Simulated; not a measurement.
# EuHgPb (P6_3mc): the equilibrium volume, part 2 of 2

At what volume is EuHgPb (P6_3mc) free of pressure?

DFT r²SCAN, scalar-relativistic, plane waves, PAW.

### 3 Relaxing cell and atoms

Input file input.yaml:

```yaml
crystal:
  lattice:
    - [5.04719942, 0.0, 0.0]
    - [-2.52359971, 4.37100291, 0.0]
    - [0.0, 0.0, 8.03888426]
  atoms:
    - { symbol: Eu, position: [0.0, 0.0, 0.24912151], spin: 7.59 }
    - { symbol: Eu, position: [0.0, 0.0, 0.74912151], spin: 7.59 }
    - { symbol: Hg, position: [0.3333333333, 0.6666666667, 0.05756635] }
    - { symbol: Hg, position: [0.6666666667, 0.3333333333, 0.55756635] }
    - { symbol: Pb, position: [0.3333333333, 0.6666666667, 0.46331215] }
    - { symbol: Pb, position: [0.6666666667, 0.3333333333, 0.96331215] }
basis:
  ecutwfc: 500
kpoints:
  mp_grid: { grid: [9, 9, 4] }
hamiltonian:
  xc: r2scan
scf:
  occupations: { method: gaussian, width: 0.05 }
  lower_state_search: "off"
output:
  forces: true
  stress: true
  eigenvalues: true
  populations: true
  hubbard: { sites: [{ species: Eu, l: f }] }
magnetization:
  spin_polarized: true
relax:
  adjacent_minimum: "off"
  f_tol: 0.005
  max_steps: 80
  cell: { stress_tol: 0.05 }
```

On the command line:

```sh
$ dft run input.yaml --threads 8 --pin off --max-ram 14336MiB --backend cpu --events-out ev --progress --plain --runs-dir out
```

The program printed:

```text
Warning: RAYON_NUM_THREADS=8 ignored (pool sized by the plan → 8); use --threads N
Eu: projections on atomic orbitals take those of the free atom [Kr 4d10] 4f7 5s2 5p6 5d0 6s2, of charge +0.00 (hamiltonian.pseudopotentials.projection_atoms); the dataset's partial waves leave at most 1.0e-3 of an orbital's norm unspanned inside its sphere
Engine: dft, aarch64-unknown-linux-gnu
Pseudopotentials: kind: paw
Pseudopotential: Eu, paw, valence charge 17, recommended cutoff 500 eV (meta_gga), Eu.paw
Pseudopotential: Hg, paw, valence charge 20, recommended cutoff 500 eV (meta_gga), Hg.paw
Pseudopotential: Pb, paw, valence charge 14, recommended cutoff 500 eV (meta_gga), Pb.paw
Functional definition: r2SCAN
  parameter k0 = 0.174
  parameter k1 = 0.065
  parameter a1 = 4.9479
  exchange = r2scan_x(k0 = k0, k1 = k1, a1 = a1)
  correlation = r2scan_c
Crystal: 6 atoms, lattice volume = 177.348 Å³
Basis set: ecut = 500 eV, 4523 PW (Γ), exchange–correlation on 160×160×240 points (64 copies of the dense FFT grid, shifted against one another)
Bands: 71, of which v1, the nominal top of the filled ones, is band 51 counted from 1 (50 counted from 0)
Symmetry: 12 space group operations
Space group: P63mc (ITA 186), of the structure as read, at distance tolerance 5.6e-5 Å
Magnetic group: BNS 186.203 (UNI 1433), of the structure as read, at distance tolerance 5.6e-5 Å
k-points: 36 of 324 (time reversal used)
Non-local potential: Eu, projectors of the file, l = 0: 3, l = 1: 2, l = 2: 2, l = 3: 3
Non-local potential: Hg, projectors of the file, l = 0: 3, l = 1: 2, l = 2: 2, l = 3: 1
Non-local potential: Pb, projectors of the file, l = 0: 2, l = 1: 2, l = 2: 2, l = 3: 2
PAW form: soft (Blöchl's): semilocal exchange-correlation on the pseudo side does not see the compensation charge
PAW frozen core: Eu, regenerated for the run's functional (the file was generated under x = pbe(κ = 0.804, μ = 0.2195149727645171), c = pbe(β = 0.06672455060314922))
PAW frozen core: Hg, regenerated for the run's functional (the file was generated under x = pbe(κ = 0.804, μ = 0.2195149727645171), c = pbe(β = 0.06672455060314922))
PAW frozen core: Pb, regenerated for the run's functional (the file was generated under x = pbe(κ = 0.804, μ = 0.2195149727645171), c = pbe(β = 0.06672455060314922))
PAW one-centre angular grid: Eu, 2702 points (default); XC on 160 Gauss nodes
PAW one-centre angular grid: Hg, 590 points (default); XC on 160 Gauss nodes
PAW one-centre angular grid: Pb, 590 points (default); XC on 160 Gauss nodes
Initial density: superposition of atomic densities (chi_scale 0.1, normalization cell)
Starting moments: Σ|m| = 15.18 μB on 2 of 6 sites
Initial wavefunctions: pseudopotential atomic-orbital guess
Functional: x = r2scan, c = r2scan; τ floored in thin density (d = 2e-4 eV/Å³)
SCF iter   1: F=-69055.094488 eV  HF=-69054.005120 eV  |F-HF|=1.09e0  |Δ(HF+E_count)|=         —  Δρ=2.09e-1 (↑2.09e-1 ↓1.55e-1)  dr2=9.02e0  dr2_τ=7.78e-1  dr2_m=5.32e1  M=14.626 μB ∫|m|=15.179 μB  β_m=1.00  ethr=3.10e-3  ⟨swp⟩=6.2  Hψ=19077  notcnv=0  defer=16
preconditioner: auto → Kerker (q_TF=auto, 2.488 Å⁻¹)  [metal: Δε(μ)=0.045 eV  Ē_g=12.603 eV  σ=0.050 eV  W_gap=0.47  n_scr=36 (ndim 8)  ℏωp=25.2 eV  f_vac=0.000  D(μ)=2.17/eV (n_scr^D=8)]
spin=Collinear: Kerker preconditioning applied to the charge; magnetization (m = ρ↑ − ρ↓) channel mixes plain (no charge-response kernel on spin).
SCF iter   2: F=-69058.671622 eV  HF=-69040.849103 eV  |F-HF|=1.78e1  |Δ(HF+E_count)|=    1.32e1  Δρ=4.57e-2 (↑4.57e-2 ↓2.06e-2)  dr2=2.73e0  dr2_τ=1.04e-1  dr2_m=1.52e0  M=14.201 μB ∫|m|=14.699 μB  β_m=1.00  ethr=3.10e-3  ⟨swp⟩=3.5  Hψ=12982  notcnv=0  defer=458  κ⁻¹=1.0e0(r=1)
SCF iter   3: F=-69059.805085 eV  HF=-69046.144545 eV  |F-HF|=1.37e1  |Δ(HF+E_count)|=    5.30e0  Δρ=6.88e-3 (↑6.88e-3 ↓5.32e-3)  dr2=2.76e-1  dr2_τ=8.32e-3  dr2_m=6.61e-3  M=14.045 μB ∫|m|=14.400 μB  β_m=0.30  ethr=2.68e-3  ⟨swp⟩=4.2  Hψ=11578  notcnv=0  defer=511  κ⁻¹=6.4e-3(r=2)
SCF iter   4: F=-69060.316826 eV  HF=-69053.614570 eV  |F-HF|=6.70e0  |Δ(HF+E_count)|=    7.47e0  Δρ=1.17e-2 (↑1.17e-2 ↓5.14e-3)  dr2=5.08e-1  dr2_τ=9.20e-3  dr2_m=3.14e-2  M=14.087 μB ∫|m|=14.491 μB  β_m=1.00  ethr=2.70e-4  ⟨swp⟩=4.7  Hψ=11389  notcnv=0  defer=514  κ⁻¹=4.4e-3(r=3)
SCF iter   5: F=-69060.952536 eV  HF=-69057.827151 eV  |F-HF|=3.13e0  |Δ(HF+E_count)|=    4.21e0  Δρ=4.09e-3 (↑3.04e-3 ↓4.09e-3)  dr2=9.90e-2  dr2_τ=5.75e-3  dr2_m=4.06e-3  M=14.056 μB ∫|m|=14.394 μB  β_m=1.00  ethr=2.70e-4  ⟨swp⟩=4.4  Hψ=11366  notcnv=0  defer=553  κ⁻¹=4.6e-4(r=4)
SCF iter   6: F=-69060.385174 eV  HF=-69059.501958 eV  |F-HF|=8.83e-1  |Δ(HF+E_count)|=    1.67e0  Δρ=2.21e-2 (↑2.21e-2 ↓1.41e-3)  dr2=7.44e-1  dr2_τ=2.86e-3  dr2_m=2.14e-1  M=13.960 μB ∫|m|=14.157 μB  β_m=0.30  ethr=9.71e-5  ⟨swp⟩=4.7  Hψ=13288  notcnv=0  defer=570  κ⁻¹=1.1e-4(r=5)
SCF iter   7: F=-69061.199853 eV  HF=-69060.233657 eV  |F-HF|=9.66e-1  |Δ(HF+E_count)|=   7.32e-1  Δρ=3.70e-3 (↑3.70e-3 ↓1.54e-3)  dr2=2.40e-2  dr2_τ=2.78e-3  dr2_m=7.01e-3  M=14.023 μB ∫|m|=14.306 μB  β_m=1.00  ethr=9.71e-5  ⟨swp⟩=4.1  Hψ=9891  notcnv=0  defer=575  κ⁻¹=2.1e-5(r=6)
SCF iter   8: F=-69061.211396 eV  HF=-69060.833657 eV  |F-HF|=3.78e-1  |Δ(HF+E_count)|=   6.00e-1  Δρ=4.57e-3 (↑4.57e-3 ↓9.36e-4)  dr2=4.76e-2  dr2_τ=9.34e-4  dr2_m=6.91e-3  M=14.018 μB ∫|m|=14.288 μB  β_m=0.30  ethr=2.35e-5  ⟨swp⟩=3.0  Hψ=9975  notcnv=0  defer=577  κ⁻¹=1.4e-5(r=7)
SCF iter   9: F=-69061.271198 eV  HF=-69061.053247 eV  |F-HF|=2.18e-1  |Δ(HF+E_count)|=   2.20e-1  Δρ=1.00e-3 (↑1.00e-3 ↓6.64e-4)  dr2=1.87e-3  dr2_τ=3.37e-4  dr2_m=9.08e-4  M=14.037 μB ∫|m|=14.322 μB  β_m=1.00  ethr=2.35e-5  ⟨swp⟩=2.4  Hψ=8858  notcnv=0  defer=577  κ⁻¹=1.3e-6(r=8)
SCF iter  10: F=-69061.284595 eV  HF=-69061.175583 eV  |F-HF|=1.09e-1  |Δ(HF+E_count)|=   1.22e-1  Δρ=7.71e-4 (↑7.71e-4 ↓3.01e-4)  dr2=9.17e-4  dr2_τ=1.49e-4  dr2_m=2.84e-4  M=14.045 μB ∫|m|=14.338 μB  β_m=1.00  ethr=1.83e-6  ⟨swp⟩=2.2  Hψ=8670  notcnv=0  defer=573  κ⁻¹=6.3e-7(r=8)
SCF iter  11: F=-69061.287664 eV  HF=-69061.231429 eV  |F-HF|=5.62e-2  |Δ(HF+E_count)|=   5.58e-2  Δρ=5.53e-4 (↑5.53e-4 ↓3.26e-4)  dr2=1.39e-3  dr2_τ=4.77e-5  dr2_m=6.40e-5  M=14.046 μB ∫|m|=14.340 μB  β_m=1.00  ethr=8.99e-7  ⟨swp⟩=2.1  Hψ=8595  notcnv=0  defer=571  κ⁻¹=5.7e-7(r=8)
SCF iter  12: F=-69061.290899 eV  HF=-69061.264103 eV  |F-HF|=2.68e-2  |Δ(HF+E_count)|=   3.27e-2  Δρ=3.74e-4 (↑3.74e-4 ↓2.50e-4)  dr2=2.72e-5  dr2_τ=3.41e-5  dr2_m=1.56e-4  M=14.041 μB ∫|m|=14.329 μB  β_m=1.20  ethr=8.99e-7  ⟨swp⟩=2.6  Hψ=8775  notcnv=0  defer=571
Mixer restart at iter 12: flushing history
spin-set hold released at iteration 12 (site moments contracting): the magnetisation degrees of freedom join the quasi-Newton model from the next iteration; the mixer history was flushed
SCF iter  13: F=-69061.292264 eV  HF=-69061.280275 eV  |F-HF|=1.20e-2  |Δ(HF+E_count)|=   1.62e-2  Δρ=1.29e-4 (↑1.29e-4 ↓8.61e-5)  dr2=7.12e-5  dr2_τ=1.79e-5  dr2_m=7.79e-6  M=14.043 μB ∫|m|=14.332 μB  β_m=1.20  ethr=2.66e-8  ⟨swp⟩=3.0  Hψ=10707  notcnv=0  defer=571  κ⁻¹=1.0e0(r=1)
SCF iter  14: F=-69061.292589 eV  HF=-69061.284822 eV  |F-HF|=7.77e-3  |Δ(HF+E_count)|=   4.55e-3  Δρ=1.23e-4 (↑7.00e-5 ↓1.23e-4)  dr2=2.97e-5  dr2_τ=6.31e-6  dr2_m=1.25e-5  M=14.043 μB ∫|m|=14.331 μB  β_m=1.20  ethr=2.66e-8  ⟨swp⟩=2.5  Hψ=7892  notcnv=0  defer=571  κ⁻¹=3.1e-2(r=2)
SCF iter  15: F=-69061.293048 eV  HF=-69061.291539 eV  |F-HF|=1.51e-3  |Δ(HF+E_count)|=   6.72e-3  Δρ=7.88e-5 (↑7.88e-5 ↓6.02e-5)  dr2=4.83e-6  dr2_τ=1.69e-6  dr2_m=7.31e-6  M=14.042 μB ∫|m|=14.329 μB  β_m=1.20  ethr=2.66e-8  ⟨swp⟩=3.1  Hψ=10260  notcnv=0  defer=571  κ⁻¹=2.3e-2(r=3)
SCF iter  16: F=-69061.293152 eV  HF=-69061.293143 eV  |F-HF|=9.52e-6  |Δ(HF+E_count)|=   1.60e-3  Δρ=6.00e-5 (↑6.00e-5 ↓2.25e-5)  dr2=6.98e-6  dr2_τ=4.43e-8  dr2_m=6.83e-7  M=14.042 μB ∫|m|=14.328 μB  β_m=1.20  ethr=4.74e-9  ⟨swp⟩=3.1  Hψ=11246  notcnv=0  defer=571  κ⁻¹=2.6e-4(r=4)
SCF iter  17: F=-69061.293136 eV  HF=-69061.292817 eV  |F-HF|=3.19e-4  |Δ(HF+E_count)|=   3.26e-4  Δρ=1.54e-5 (↑1.44e-5 ↓1.54e-5)  dr2=8.88e-7  dr2_τ=1.95e-7  dr2_m=2.73e-7  M=14.042 μB ∫|m|=14.329 μB  β_m=1.20  ethr=4.74e-9  ⟨swp⟩=3.1  Hψ=10231  notcnv=0  defer=571  κ⁻¹=1.7e-4(r=5)
SCF iter  18: F=-69061.293156 eV  HF=-69061.293127 eV  |F-HF|=2.90e-5  |Δ(HF+E_count)|=   3.10e-4  Δρ=8.96e-6 (↑8.96e-6 ↓8.06e-6)  dr2=1.88e-7  dr2_τ=2.29e-8  dr2_m=8.71e-8  M=14.042 μB ∫|m|=14.328 μB  β_m=1.20  ethr=8.70e-10  ⟨swp⟩=3.0  Hψ=10303  notcnv=0  defer=567  κ⁻¹=9.2e-5(r=6)
SCF iter  19: F=-69061.293155 eV  HF=-69061.293117 eV  |F-HF|=3.87e-5  |Δ(HF+E_count)|=   1.06e-5  Δρ=1.42e-5 (↑1.42e-5 ↓6.36e-6)  dr2=7.44e-7  dr2_τ=2.44e-8  dr2_m=3.61e-8  M=14.042 μB ∫|m|=14.328 μB  β_m=1.20  ethr=9.80e-11  ⟨swp⟩=15.2  Hψ=30876  notcnv=0  κ⁻¹=3.7e-5(r=7)
SCF iter  20: F=-69061.293156 eV  HF=-69061.293130 eV  |F-HF|=2.69e-5  |Δ(HF+E_count)|=   1.29e-5  Δρ=5.55e-6 (↑3.18e-6 ↓5.55e-6)  dr2=2.48e-8  dr2_τ=2.00e-8  dr2_m=2.79e-8  M=14.042 μB ∫|m|=14.328 μB  β_m=1.20  ethr=9.80e-11  ⟨swp⟩=3.8  Hψ=18285  notcnv=0  κ⁻¹=4.8e-6(r=8)
SCF iter  21: F=-69061.293158 eV  HF=-69061.293149 eV  |F-HF|=8.83e-6  |Δ(HF+E_count)|=   1.95e-5  Δρ=4.43e-6 (↑4.43e-6 ↓3.15e-6)  dr2=6.98e-9  dr2_τ=6.73e-9  dr2_m=2.22e-8  M=14.042 μB ∫|m|=14.328 μB  β_m=1.20  ethr=2.43e-11  ⟨swp⟩=6.2  Hψ=19198  notcnv=0  κ⁻¹=6.9e-6(r=8)
SCF iter  22: F=-69061.293159 eV  HF=-69061.293158 eV  |F-HF|=2.86e-7  |Δ(HF+E_count)|=   9.22e-6  Δρ=8.91e-7 (↑8.91e-7 ↓6.57e-7)  dr2=8.96e-10  dr2_τ=1.54e-10  dr2_m=7.78e-10  M=14.042 μB ∫|m|=14.328 μB  β_m=1.20  ethr=6.85e-12  ⟨swp⟩=6.2  Hψ=19834  notcnv=0  κ⁻¹=2.4e-6(r=8)
SCF iter  23: F=-69061.293159 eV  HF=-69061.293159 eV  |F-HF|=1.34e-8  |Δ(HF+E_count)|=   3.15e-7  Δρ=3.49e-7 (↑3.49e-7 ↓2.75e-7)  dr2=2.63e-10  dr2_τ=3.25e-11  dr2_m=7.10e-11  M=14.042 μB ∫|m|=14.328 μB  ethr=1.00e-12  ⟨swp⟩=4.5  Hψ=15391  notcnv=0
SCF 1 converged in 23 iterations: F = -69061.293159 eV  dr2 = 2.63e-10
relax step   1: F+E_penalty+E_count = -69061.29315852 eV  Δ(F+E_penalty+E_count) = +0.000e0 eV  max|allowed force component| = 4.428e-2 eV/Å  Δτ_max = 0.0000 Å  P = -0.624 GPa  Ω = 177.348 Å³  (23 SCF iters, dr2 threshold 1.00e-7 eV, accepted)
[... 22 lines left out ...]
relax step   2: F+E_penalty+E_count = -69061.29963249 eV  Δ(F+E_penalty+E_count) = -6.474e-3 eV  max|allowed force component| = 1.993e-2 eV/Å  Δτ_max = 0.0139 Å  P = +0.215 GPa  Ω = 174.486 Å³  energy of the carried Pulay correction = +9.831e-4 eV  (11 SCF iters, dr2 threshold 6.00e-7 eV, accepted)
[... 15 lines left out ...]
relax step   3: F+E_penalty+E_count = -69061.30012584 eV  Δ(F+E_penalty+E_count) = -4.933e-4 eV  max|allowed force component| = 4.769e-3 eV/Å  Δτ_max = 0.0038 Å  P = -0.003 GPa  Ω = 175.199 Å³  energy of the carried Pulay correction = +7.369e-4 eV  (9 SCF iters, dr2 threshold 1.84e-7 eV, accepted)
[... 16 lines left out ...]
relax step   4: F+E_penalty+E_count = -69061.29940620 eV  Δ(F+E_penalty+E_count) = +7.196e-4 eV  max|allowed force component| = 4.736e-3 eV/Å  Δτ_max = 0.0000 Å  P = -0.007 GPa  Ω = 175.199 Å³  stress off target by 1.02e-2 GPa  SCF on the basis re-selected at this cell (its energy is not comparable with the rows above)  (11 SCF iters)
basis re-selected at this cell: Δ(F+E_penalty+E_count) = +7.196e-4 eV, ΔP = -0.004 GPa vs the last step (what re-selecting the basis moved, of the pressure what is left beyond the Pulay correction that the steps carried, after the strain that the cell walked since its last selection, with what the two solves' SCF thresholds leave and, on support functions, any second-order correction that the steps lacked; it is no measure of the basis error at this ecutwfc). This SCF's stress stands 1.02e-2 GPa from its target on what of the cell is left free (relax.cell.stress_tol is 5.00e-2 GPa) and its largest allowed force component is 4.74e-3 eV/Å (relax.f_tol is 5.00e-3 eV/Å): within both
SCF converged after 11 iterations
Stability not checked: this state was not tested for a lower state beside it, because the mixer in use, unlike msr1, does not test its closes by its own steps (another_mixer; see scf.mixing.algorithm and scf.lower_state_search)
Magnetization: 14.0443 μB (58.0221 up, 43.9779 down)
Absolute magnetization: 14.3325 μB (∫|ρ↑−ρ↓|, with the PAW one-centre terms)
Spin contamination: 0.0655 ħ² per cell (⟨S²⟩ above its minimum at these occupations)
Per-site moments (μB) at R_I (Å): [(6.899533040252952, 1.3497027031050033), (6.899533040252953, 1.3497027031050033), (-0.005593181027721279, 1.236331267717703), (-0.005593181027720996, 1.2363312677177027), (-0.026887225351143927, 1.2363312677177027), (-0.02688722535114356, 1.236331267717703)]
Free energy (F): -69061.299406 eV
Harris-Foulkes:  -69061.299406 eV  (|F-HF|=1.46e-11)
Internal energy: -69061.297744 eV  (E = F + TS)
E sigma→0 (E₀):  -69061.298575 eV
Entropy (-TS):   -0.001662 eV (-0.277 meV/atom)
Fermi energy:    12.474817 eV
--- Per-component energies (eV) ---
  E_band       = -978.400250
  E_kinetic    = 2491.327263
  E_local      = -11784.157700  (includes V_loc(G=0)·N_el)
  E_nonlocal   = 1796.294522
  E_hartree    = 4907.652850
  E_xc         = -1173.735638
  E_vxc        = -1321.478119  (∫ρ·V_xc dr)
  E_paw        = -53634.166655  (= ΣΔE_a)
  E_vpaw       = -2064.301014  (= ΣTr[D̂ρ^β])
  E_aug_tail   = 0.000806  (compensation charges beyond the density's cutoff)
  E_vtau       = 88.608240  (kinetic-family band-sum trace: ∫τ·v_τ [+ j·A + Jᵃ·Aᵃ] dr)
  E_ewald      = -11666.707827
  E_core_change = 2.194636  (= ΣΔE_core)
  E_smearing   = -0.001662  (= −TS)
  E_closure    = 0.000000  (closes the sum)
  Σ components = -69061.299406   (vs F -69061.299406, Δ=0.00e0)
--- Forces (eV/Å), atoms counted from 1 ---
  atom   1  Eu    -0.00000000    -0.00000000    -0.00472346
  atom   2  Eu     0.00000000     0.00000000    -0.00472346
  atom   3  Hg    -0.00000000    -0.00000000     0.00244553
  atom   4  Hg     0.00000000     0.00000000     0.00244553
  atom   5  Pb     0.00000000    -0.00000000     0.00231581
  atom   6  Pb     0.00000000     0.00000000     0.00231581
  max |Σ_I F_I| component: 7.58e-5 eV/Å
--- Stress (GPa, compression-positive) ---
       -0.010236       0.000000      -0.000000
        0.000000      -0.010236       0.000000
       -0.000000       0.000000      -0.000709
  P = ⅓ Tr σ = -0.0071 GPa (-0.071 kbar)
--- Band table (eV; the first three rows and the last of 72) ---
  k-point 0 ↑: bands = ["-105.5914", "-105.5913", "-53.4068", "-53.4068", "-53.4067", "-53.4067", "-53.3644", "-53.3644", "-30.5132", "-30.5055", "-8.8633", "-8.7261", "-8.7261", "-8.7045", "-8.7045", "-8.6627", "-5.0333", "-5.0333", "-5.0291", "-5.0291", "-4.9984", "-4.9984", "-4.9955", "-4.9930", "-4.9838", "-4.9838", "1.8771", "2.7101", "4.3859", "4.3859", "4.4073", "4.4073", "4.5764", "4.6196", "4.6196", "4.6841", "4.6841", "5.1855", "7.1891", "10.7515", "11.0241", "11.0241", "11.3191", "11.7549", "11.7549", "11.8599", "11.9343", "11.9343", "11.9909", "12.0209", "12.0209", "12.0226", "12.0258", "12.0363", "12.0363", "12.0722", "12.3056", "12.5304", "13.2856", "13.2856", "13.4508", "13.4508", "14.0754", "14.1462", "14.1462", "16.0466", "16.0466", "16.2456", "16.3504", "16.3504", "17.0620"]
[... 3 lines left out ...]
--- Relaxed structure (3 steps of the walk, 3 accepted, 1 SCFs on fresh bases) ---
  F+E_penalty+E_count = -69061.29940620 eV   max|allowed force component| = 4.736e-3 eV/Å   (the final SCF, on the basis selected at the relaxed cell)
  cell:  # Å, volume = 175.1985 Å³
    - [5.015742261719307, -2.306856472027694e-34, 1.153428236013847e-34]
    - [-2.5078711308596535, 4.343760217484136, -4.792108048254115e-19]
    - [0.0, -8.813355362481924e-19, 8.041357189334164]
  atoms:
    - { symbol: Eu, position: [-1.3771875270106432e-20, -2.754375054021301e-20, 0.2483121356874168] }
    - { symbol: Eu, position: [-1.37718752701064e-20, -2.754375054021287e-20, 0.7483121356874168] }
    - { symbol: Hg, position: [0.33333333333333337, 0.6666666666666667, 0.058891435809777924] }
    - { symbol: Hg, position: [0.6666666666666667, 0.33333333333333337, 0.5588914358097777] }
    - { symbol: Pb, position: [0.33333333333333337, 0.6666666666666667, 0.4627964385028051] }
    - { symbol: Pb, position: [0.6666666666666667, 0.33333333333333337, 0.9627964385028052] }
--- Löwdin populations: 6 sites ---
  site symbol       q [e]    m [muB]
     0     Eu     17.0852     7.1051
     1     Eu     17.0852     7.1051
     2     Hg     18.9319    -0.0022
     3     Hg     18.9319    -0.0022
     4     Pb     14.7352    -0.0812
     5     Pb     14.7352    -0.0812
  spilling = 0.004857 (of n_electrons = 102.000000)
--- Occupation matrices: 2 shells (Löwdin-built; ε = 2.00e-2, provisional) ---
  Eu0 f_4F: site group C3v (3m)
  Eu0 f_4F up     Tr n = 6.9059  λ = 0.978 0.981 0.981 0.984 0.993 0.993 0.996  [7× z3 0.14 E(0.57)]
  Eu0 f_4F dn     Tr n = 0.0209  λ = 0.002 0.002 0.003 0.003 0.003 0.004 0.004  [7× z3 0.14 E(0.57)]
  Eu1 f_4F: site group C3v (3m)
  Eu1 f_4F up     Tr n = 6.9059  λ = 0.978 0.981 0.981 0.984 0.993 0.993 0.996  [7× z3 0.14 E(0.57)]
  Eu1 f_4F dn     Tr n = 0.0209  λ = 0.002 0.002 0.003 0.003 0.003 0.004 0.004  [7× z3 0.14 E(0.57)]
  Tr n, λ and their labels are of the run-group-symmetrised matrices; stabiliser: 12 of 24 elements of G0×{1,Θ} (closed), max defect 2.8e-15 at τ = 4.2e-3
```

Run time: 2.2 min. Hardware: 8 threads of Arm Neoverse V2, shared host; peak memory 1.7 GiB.

Step by step:

```tsv
step	energy from step 1 (meV/atom)	largest force component (eV/Å)	pressure (GPa)	volume (Å³/atom)
1	0.0	0.044	-0.62	29.558
2	-1.1	0.020	0.22	29.081
3	-1.2	0.005	0.00	29.200
4	-1.0	0.005	-0.01	29.200
```

Step 1 is the start. Step 4 repeats the geometry before it on a plane-wave basis chosen anew for the final cell, which shifts the energy by +0.1 meV/atom. The run keeps the 12 symmetry operations that it found, so it can't reach a distortion that breaks them.

Read off: volume 29.200 Å³/atom, pressure -0.01 GPa, a metal on this mesh, spin moments in the atoms' spheres Eu 6.90 μB.

### 4 The cell, before and after

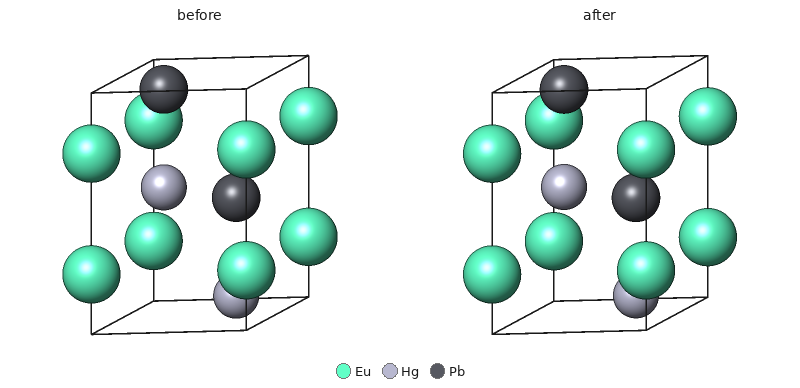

The structure before (left) and after (right), at one scale.

How the cell compares, before and after:

| cell as typed | before | after | change |
| --- | --- | --- | --- |
| a (Å) | 5.047 | 5.016 | -0.6 % |
| b (Å) | 5.047 | 5.016 | -0.6 % |
| c (Å) | 8.039 | 8.041 | 0 % |
| volume (Å³/atom) | 29.558 | 29.200 | -1.2 % |
| shortest distance (Å) | 3.011 | 2.997 | -0.5 % |
| space group | P6_3mc | P6_3mc | same |

### 5 Summary of results

The summary covers parts 1 to 2. Changes of volume or cell count from the first structure of part 1.

| quantity | value |
| --- | --- |
| volume | 29.200 Å³/atom |
| pressure | -0.01 GPa |
| conventional cell | a = 5.016 Å, b = 5.016 Å, c = 8.041 Å, α = 90.00°, β = 90.00°, γ = 120.00° |
| gap on the mesh | none (metal) |
| spin moments in spheres | Eu 6.90 μB |

In words: Over the 2 runs shown the cell moved from 29.56 to 29.20 Å³/atom, a change of -1.2 %, where the pressure is zero within 0.01 GPa. Spin–orbit coupling is left out, though the cell holds Pb; in elements this heavy it can shift levels and gaps by tenths of an eV. No U acts on the 4f shell, so its levels can lie too near the Fermi level.
